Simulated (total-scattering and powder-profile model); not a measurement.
# Peak widths in the powder pattern of Rh₇B₃: size and strain

Rh₇B₃ in the hexagonal space group P6₃mc, a = 7.459 Å and c = 4.827 Å (computed by DFT). The lines were simulated for Cu Kα₁ and Kα₂ radiation with everything equal but the crystallites: large ones, ones of 100 nm and 20 nm, and ones with a microstrain of 0.1 %. The left panel shows the shape that the simulation gives one line, without its neighbours; the right one shows the widths of all lines. All widths are those of the Kα₁ line alone; the Kα₂ line beside it widens the peak that is measured.

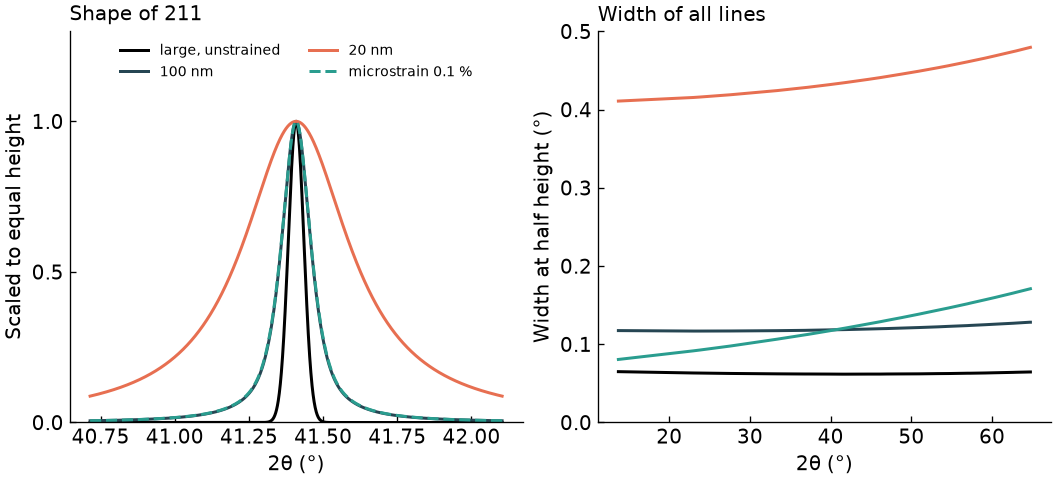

(211) at 41.4° is 0.062° wide for large, unstrained crystallites, which is the instrument's share, and 0.434° for crystallites of 20 nm. Scherrer's formula D = 0.9λ/(β cos θ), with the difference of 0.372° as β, gives 23 nm against the 20 nm put in; the two widths don't simply add, since the instrument's part is Gaussian and that of the size Lorentzian. Microstrain, a spread of the lattice constants, broadens lines by 4ε tan θ and so acts most at high angles (0.081° to 0.171° wide over this range at 0.1 %), while the size broadens them by 1/cos θ, nearly evenly at low angles. That difference tells the two apart. The structure is taken as given: this run doesn't tell whether it is the form that the compound takes at room conditions.
